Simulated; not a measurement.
**Geometry relaxation of GaAs (part 1 of 2)**

The run: geometry relaxation of GaAs (F-43m, 2 atoms in the cell). Method and program: DFT, PBE, paw_fr, spin-orbit coupling.

The structure derives from a Materials Project entry. Figures and captions count atoms from 1; the log counts them from 0 in places.

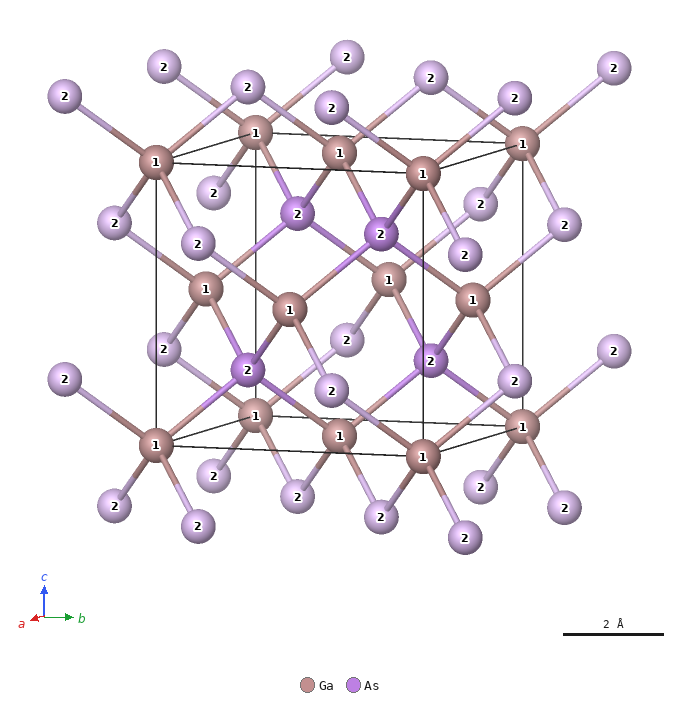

The starting structure (ball-and-stick view of the cell 4 times as large as that of the calculation, set on its symmetry axes, seen slightly off an axis; neighbours outside the cell are drawn fainter; atoms are numbered from 1 in the order of the input).

Key numbers:

| quantity | value |
| --- | --- |
| outcome | converged |
| space group (tolerance 0.01 Å) | F-43m (216) |
| electrons treated | 28 |
| free energy | −8640.0673 eV |
| Fermi energy | 7.678 eV |
| gap on the k-point mesh | 0.05 eV |
| net moment of the cell | 0.00 μB |
| integrated absolute moment | 0.00 μB |
| pressure | −0.03 GPa |
| final volume | 47.44 Å³ |
| largest force (length of the vector) at the end | under 0.001 eV/Å |
| final cell | a = 4.063 Å, b = 4.063 Å, c = 4.063 Å, α = 60.00°, β = 60.00°, γ = 60.00° |
| hardware | 8 threads of Intel Xeon (Granite Rapids), 64 GiB of memory available, shared host |
| wall time | 6.6 s (CPU time 46 s) |
| peak memory | 0.79 GiB |

Notes:

Settings chosen away from the usual ones: hamiltonian.pseudopotentials set to {"kind": "paw_fr"}; magnetization set to {"noncollinear": true, "spin_orbit": true}; scf.lower_state_search set to full. The program warns: the state was not tested for a lower one.

Input file:
```yaml
crystal:
  lattice:
    - [0.0, 2.8750910496, 2.8750910496]
    - [2.8750910496, 0.0, 2.8750910496]
    - [2.8750910496, 2.8750910496, 0.0]
  atoms:
    - { symbol: Ga, position: [0.0, 0.0, 0.0] }
    - { symbol: As, position: [0.25, 0.25, 0.25] }
basis:
  ecutwfc: 420
kpoints:
  mp_grid: { grid: [10, 10, 10] }
hamiltonian:
  xc: pbe
  pseudopotentials: { kind: paw_fr }
scf:
  occupations: { method: gaussian, width: 0.05 }
  lower_state_search: full
output:
  forces: true
  eigenvalues: true
  stress: true
relax:
  adjacent_minimum: "off"
  f_tol: 0.005
  max_steps: 80
  cell: { stress_tol: 0.05 }
magnetization:
  noncollinear: true
  spin_orbit: true
```

Launch command:
```bash
dft run input.yaml --threads 8 --pin off --max-ram 14336MiB --backend cpu --events-out ev --progress --plain --runs-dir out
```

Log:
```
the run goes by scf.lower_state_search full: where its kind and settings allow, a search for a lower-energy state can add stability tests and further SCF calculations, which can take many times as long as the SCF (see the manual's entry of the key); standard usually adds fewer, off none
Engine: dft, x86_64-unknown-linux-gnu
Pseudopotentials: kind: paw_fr
Pseudopotential: Ga, paw_fr, valence charge 13, recommended cutoff 420 eV (normal), Ga.paw#standard-fr
Pseudopotential: As, paw_fr, valence charge 15, recommended cutoff 420 eV (normal), As.paw#standard-fr
Functional definition: PBE
  parameter kappa = 0.804
  parameter beta = 0.06672455060314922
  exchange = pbe_x(kappa = kappa, mu = beta*pi^2/3)
  correlation = pbe_c(beta = beta)
non-collinear run that drives no moment, with spin-orbit: no starting moment large enough to seed its density (crystal.atoms[].spin), no starting occupations that ask for one, no magnetisation constraint and no magnetic field, so the semilocal B_xc is pinned to zero
Crystal: 2 atoms, lattice volume = 47.532 Å³
Basis set: ecut = 420 eV, 941 PW (Γ), exchange–correlation on 60×60×60 points (8 copies of the dense FFT grid, shifted against one another)
Bands: 36, of which v1, the nominal top of the filled ones, is band 28 counted from 1 (27 counted from 0)
Symmetry: 24 space group operations + 24 with time reversal
Magnetic group: BNS 216.75 (UNI 1577), of the structure as read, at distance tolerance 3.6e-5 Å
k-points: 47 of 1000 (time reversal used)
Projection manifold: j_resolved (fully-relativistic pseudo-atomic orbitals)
Non-local potential: Ga, projectors of the file, l = 0: 2, l = 1: 4, l = 2: 6, l = 3: 2
Non-local potential: As, projectors of the file, l = 0: 2, l = 1: 4, l = 2: 6, l = 3: 2
PAW form: soft (Blöchl's): semilocal exchange-correlation on the pseudo side does not see the compensation charge
PAW one-centre angular grid: Ga, 590 points (default); XC on 64 Gauss nodes
PAW one-centre angular grid: As, 590 points (default); XC on 64 Gauss nodes
Initial density: superposition of atomic densities (chi_scale 0.1, normalization cell, long waves kept (reshape's long-wave potential 0.00 eV rms))
Initial wavefunctions: pseudopotential atomic-orbital guess
Functional: x = pbe(κ = 0.804, μ = 0.2195149727645171), c = pbe(β = 0.06672455060314922)
SCF iter   1: F=—  HF=-8640.133404 eV  |F-HF|=—  |Δ(HF+E_count)|=         —  Δρ=3.70e-2  dr2=3.97e-1  dr2_m=0.00e0 (ungated)  ethr=3.10e-3  |M|=0.00e0 ∫|m|=0.00e0 μB  |m|>n=0.0e0 m-floor=0.0e0 τ_xc=0.0e0  β_m=0.30  ⟨swp⟩=7.3  Hψ=7851  notcnv=0  defer=12
preconditioner: auto → none  [insulator: Δε(μ)=0.783 eV  Ē_g=15.521 eV  σ=0.050 eV  W_gap=0.61  n_scr=14 (ndim 8)  ℏωp=22.9 eV  f_vac=0.005  D(μ)=0.06/eV (n_scr^D=0)  ε∞_Penn≈3.2]
SCF iter   2: F=—  HF=-8640.092245 eV  |F-HF|=—  |Δ(HF+E_count)|=   4.12e-2  Δρ=2.42e-2  dr2=1.73e-1  dr2_m=0.00e0 (ungated)  ethr=1.42e-3  |M|=0.00e0 ∫|m|=0.00e0 μB  |m|>n=0.0e0 m-floor=0.0e0 τ_xc=0.0e0  β_m=0.59  ⟨swp⟩=2.0  Hψ=2292  notcnv=0  defer=144
preconditioner: auto → Kerker (q_TF=auto, 2.498 Å⁻¹)  [metal: Δε(μ)=0.026 eV  Ē_g=15.351 eV  σ=0.050 eV  W_gap=0.27  n_scr=14 (ndim 8)  ℏωp=22.9 eV  f_vac=0.024  D(μ)=0.06/eV (n_scr^D=0)]
spin=Noncollinear: Kerker preconditioning applied to the charge; magnetization (m_x, m_y, m_z) channels mix plain (no charge-response kernel on spin).
SCF iter   3: F=—  HF=-8640.069905 eV  |F-HF|=—  |Δ(HF+E_count)|=   2.23e-2  Δρ=4.00e-3  dr2=2.85e-3  dr2_m=0.00e0 (ungated)  ethr=6.17e-4  |M|=0.00e0 ∫|m|=0.00e0 μB  |m|>n=0.0e0 m-floor=0.0e0 τ_xc=0.0e0  β_m=0.50  ⟨swp⟩=3.0  Hψ=2628  notcnv=0  defer=144
SCF iter   4: F=—  HF=-8640.067284 eV  |F-HF|=—  |Δ(HF+E_count)|=   2.62e-3  Δρ=1.45e-3  dr2=8.19e-4  dr2_m=0.00e0 (ungated)  ethr=1.02e-5  |M|=0.00e0 ∫|m|=0.00e0 μB  |m|>n=0.0e0 m-floor=0.0e0 τ_xc=0.0e0  β_m=0.75  ⟨swp⟩=2.0  Hψ=2602  notcnv=0  defer=144
SCF iter   5: F=—  HF=-8640.067282 eV  |F-HF|=—  |Δ(HF+E_count)|=   1.88e-6  Δρ=4.31e-4  dr2=9.50e-5  dr2_m=0.00e0 (ungated)  ethr=2.92e-6  |M|=0.00e0 ∫|m|=0.00e0 μB  |m|>n=0.0e0 m-floor=0.0e0 τ_xc=0.0e0  β_m=0.80  ⟨swp⟩=2.0  Hψ=2352  notcnv=0  defer=144
SCF iter   6: F=—  HF=-8640.067254 eV  |F-HF|=—  |Δ(HF+E_count)|=   2.81e-5  Δρ=8.38e-5  dr2=3.12e-6  dr2_m=0.00e0 (ungated)  ethr=3.39e-7  |M|=0.00e0 ∫|m|=0.00e0 μB  |m|>n=0.0e0 m-floor=0.0e0 τ_xc=0.0e0  β_m=0.73  ⟨swp⟩=2.0  Hψ=2872  notcnv=0  defer=144
SCF iter   7: F=—  HF=-8640.067254 eV  |F-HF|=—  |Δ(HF+E_count)|=   1.69e-7  Δρ=4.51e-5  dr2=8.18e-7  dr2_m=0.00e0 (ungated)  ethr=1.11e-8  |M|=0.00e0 ∫|m|=0.00e0 μB  |m|>n=0.0e0 m-floor=0.0e0 τ_xc=0.0e0  β_m=0.86  ⟨swp⟩=2.0  Hψ=2866  notcnv=0  defer=144
SCF iter   8: F=—  HF=-8640.067256 eV  |F-HF|=—  |Δ(HF+E_count)|=   1.51e-6  Δρ=1.39e-5  dr2=1.52e-7  dr2_m=0.00e0 (ungated)  ethr=2.92e-9  |M|=0.00e0 ∫|m|=0.00e0 μB  |m|>n=0.0e0 m-floor=0.0e0 τ_xc=0.0e0  β_m=0.93  ⟨swp⟩=2.0  Hψ=1926  notcnv=0  defer=144
SCF iter   9: F=-8640.067256 eV  HF=-8640.067256 eV  |F-HF|=2.93e-8  |Δ(HF+E_count)|=   2.03e-7  Δρ=5.17e-6  dr2=2.23e-8  dr2_m=0.00e0 (ungated)  ethr=3.57e-10  |M|=0.00e0 ∫|m|=0.00e0 μB  |m|>n=0.0e0 m-floor=0.0e0 τ_xc=0.0e0  ⟨swp⟩=8.6  Hψ=6806  notcnv=0
SCF 1 converged in 9 iterations: F = -8640.067256 eV  dr2 = 2.23e-8
  greatest PAW one-centre occupation: 0.999 electrons in one spin orbital (limit 2), on the As atom at site 1 (counted from 0), in its partial waves of l = 2
relax step   1: F+E_penalty+E_count = -8640.06725574 eV  Δ(F+E_penalty+E_count) = +0.000e0 eV  max|allowed force component| = 1.399e-16 eV/Å  Δτ_max = 0.0000 Å  P = -0.143 GPa  Ω = 47.532 Å³  (9 SCF iters, dr2 threshold 1.00e-7 eV, accepted)
Crystal: 2 atoms, lattice volume = 47.438 Å³
Projection manifold: j_resolved (fully-relativistic pseudo-atomic orbitals)
Initial density: handed on by an earlier stage of this run
Initial wavefunctions: those handed on with the density
iter 1 solved again at ethr=1.25e-8 eV; its pass at ethr=3.10e-3 eV (dr2=3.50e-6 eV) is discarded
SCF iter   1: F=—  HF=-8640.067324 eV  |F-HF|=—  |Δ(HF+E_count)|=         —  Δρ=7.62e-5  dr2=3.26e-6  dr2_m=0.00e0 (ungated)  ethr=1.25e-8  |M|=0.00e0 ∫|m|=0.00e0 μB  |m|>n=0.0e0 m-floor=0.0e0 τ_xc=0.0e0  β_m=0.30  ⟨swp⟩=2.0  Hψ=7232  notcnv=0
preconditioner: auto → none  [insulator: Δε(μ)=0.051 eV  Ē_g=15.246 eV  σ=0.050 eV  W_gap=0.51  n_scr=14 (ndim 8)  ℏωp=22.9 eV  f_vac=0.094  D(μ)=0.05/eV (n_scr^D=0)  ε∞_Penn≈3.3]
SCF iter   2: F=—  HF=-8640.067324 eV  |F-HF|=—  |Δ(HF+E_count)|=   4.37e-8  Δρ=5.13e-5  dr2=1.38e-6  dr2_m=0.00e0 (ungated)  ethr=1.16e-8  |M|=0.00e0 ∫|m|=0.00e0 μB  |m|>n=0.0e0 m-floor=0.0e0 τ_xc=0.0e0  β_m=0.57  ⟨swp⟩=1.0  Hψ=1692  notcnv=0
SCF iter   3: F=-8640.067325 eV  HF=-8640.067325 eV  |F-HF|=1.20e-9  |Δ(HF+E_count)|=   1.91e-7  Δρ=6.80e-6  dr2=1.96e-8  dr2_m=0.00e0 (ungated)  ethr=1.82e-10  |M|=0.00e0 ∫|m|=0.00e0 μB  |m|>n=0.0e0 m-floor=0.0e0 τ_xc=0.0e0  ⟨swp⟩=3.2  Hψ=6375  notcnv=0
SCF 2 converged in 3 iterations: F = -8640.067325 eV  dr2 = 1.96e-8
relax step   2: F+E_penalty+E_count = -8640.06732453 eV  Δ(F+E_penalty+E_count) = -6.878e-5 eV  max|allowed force component| = 3.845e-17 eV/Å  Δτ_max = 0.0000 Å  P = -0.027 GPa  Ω = 47.438 Å³  energy of the carried Pulay correction = +1.892e-5 eV  (3 SCF iters, dr2 threshold 5.08e-8 eV, accepted)
Projection manifold: j_resolved (fully-relativistic pseudo-atomic orbitals)
Initial wavefunctions: pseudopotential atomic-orbital guess (no wavefunctions were taken with the density)
iter 1 solved again at ethr=4.50e-7 eV; its pass at ethr=3.10e-3 eV (dr2=1.26e-4 eV) is discarded
SCF iter   1: F=—  HF=-8640.067308 eV  |F-HF|=—  |Δ(HF+E_count)|=         —  Δρ=6.84e-6  dr2=2.18e-8  dr2_m=0.00e0 (ungated)  ethr=4.50e-7  |M|=0.00e0 ∫|m|=0.00e0 μB  |m|>n=0.0e0 m-floor=0.0e0 τ_xc=0.0e0  β_m=0.30  ⟨swp⟩=2.1  Hψ=11410  notcnv=0
eigensolver tolerance schedule: the retry pair's looser diagonalisation over-reported the residual by 5768.20 of it (diagonalisation noise at 5.16 of the residual, at the tolerance the schedule requests for it); recorded, not acted on — ethr = c·dr2/N_el stays at c = 1.0e-1
preconditioner: auto → none  [insulator: Δε(μ)=0.051 eV  Ē_g=15.245 eV  σ=0.050 eV  W_gap=0.51  n_scr=14 (ndim 8)  ℏωp=22.9 eV  f_vac=0.095  D(μ)=0.05/eV (n_scr^D=0)  ε∞_Penn≈3.3]
SCF iter   2: F=—  HF=-8640.067308 eV  |F-HF|=—  |Δ(HF+E_count)|=   5.76e-7  Δρ=4.68e-6  dr2=7.93e-9  dr2_m=0.00e0 (ungated)  ethr=7.80e-11  |M|=0.00e0 ∫|m|=0.00e0 μB  |m|>n=0.0e0 m-floor=0.0e0 τ_xc=0.0e0  β_m=0.46  ⟨swp⟩=2.3  Hψ=3050  notcnv=0
SCF iter   3: F=—  HF=-8640.067308 eV  |F-HF|=—  |Δ(HF+E_count)|=   6.26e-9  Δρ=2.41e-6  dr2=2.20e-9  dr2_m=0.00e0 (ungated)  ethr=2.83e-11  |M|=0.00e0 ∫|m|=0.00e0 μB  |m|>n=0.0e0 m-floor=0.0e0 τ_xc=0.0e0  β_m=0.48  ⟨swp⟩=2.0  Hψ=2998  notcnv=0
SCF iter   4: F=—  HF=-8640.067308 eV  |F-HF|=—  |Δ(HF+E_count)|=  9.48e-10  Δρ=7.23e-7  dr2=2.04e-10  dr2_m=0.00e0 (ungated)  ethr=7.87e-12  |M|=0.00e0 ∫|m|=0.00e0 μB  |m|>n=0.0e0 m-floor=0.0e0 τ_xc=0.0e0  β_m=0.53  ⟨swp⟩=2.0  Hψ=2520  notcnv=0
SCF iter   5: F=-8640.067308 eV  HF=-8640.067308 eV  |F-HF|=5.46e-12  |Δ(HF+E_count)|=  3.31e-10  Δρ=1.22e-7  dr2=6.22e-12  dr2_m=0.00e0 (ungated)  ethr=1.00e-12  |M|=0.00e0 ∫|m|=0.00e0 μB  |m|>n=0.0e0 m-floor=0.0e0 τ_xc=0.0e0  ⟨swp⟩=4.0  Hψ=7233  notcnv=0
SCF 3 converged in 5 iterations: F = -8640.067308 eV  dr2 = 6.22e-12
relax step   3: F+E_penalty+E_count = -8640.06730821 eV  Δ(F+E_penalty+E_count) = +1.632e-5 eV  max|allowed force component| = 1.706e-17 eV/Å  Δτ_max = 0.0000 Å  P = -0.027 GPa  Ω = 47.438 Å³  stress off target by 2.73e-2 GPa  SCF on the basis re-selected at this cell (its energy is not comparable with the rows above)  (5 SCF iters)
```
